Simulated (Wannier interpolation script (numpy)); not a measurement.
# Anomalous Hall conductivity of CrO₂ by two programs

CrO₂, tetragonal, space group P4₂/mnm (No. 136); a = 4.421 Å and c = 2.917 Å. The same cell went through two programs with PBE and spin–orbit coupling: the unnamed code with norm-conserving potentials and a cutoff of 900 eV, Quantum ESPRESSO with norm-conserving potentials and 966 eV. Both sets of Wannier functions (3 × 3 × 4 k-points) were summed by one script, so the plot compares the states and their Wannier functions, not the sum. Counted along the magnetisation, which points along the c axis, with Fermi occupations at 300 K.

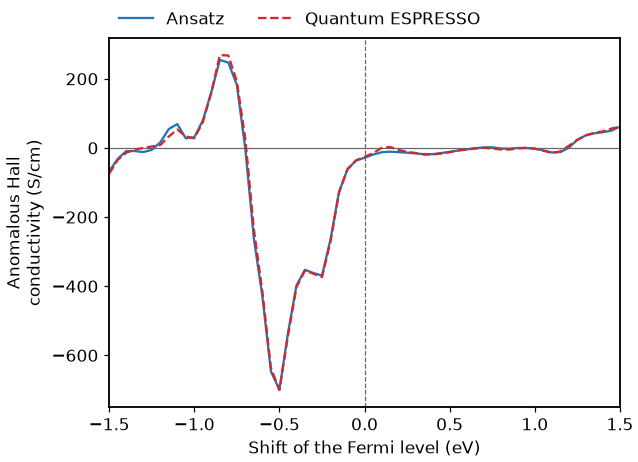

At the Fermi level the anomalous Hall conductivity is −29 with the unnamed code and −26 S/cm with Quantum ESPRESSO. Over the range shown the curves lie at most 29 S/cm apart, at −0.70 eV, or 4 % of the largest value. This is the intrinsic part alone; skew scattering and side jump are left out.

Values given without a source come from calculations.

Measured cost of this study's runs, whether or not they are used above (PBE, spin-orbit, CrO2, 6 atoms), on shared hosts:

| program | run | k-mesh | cutoff | hardware | wall time |
| --- | --- | --- | --- | --- | --- |
| Wannier interpolation script | sums over meshes up to 75×75×100 | 3×3×4 | 900 eV | 8 threads of Arm Neoverse V2 | 2.2 min |
| Quantum ESPRESSO's pw.x | SCF | 4×4×6 | 966 eV | 8 MPI ranks of Arm Neoverse V2 | 41 s |
| Quantum ESPRESSO's pw.x | states at fixed density | 3×3×4 | 966 eV | 8 MPI ranks of Arm Neoverse V2 | 57 s |
| Wannier interpolation script | sums over meshes up to 75×75×100 | 3×3×4 | 966 eV | 8 threads of Arm Neoverse V2 | 1.9 min |

Each time is that of one step. Some steps read the files of earlier runs, which need not all be listed here.
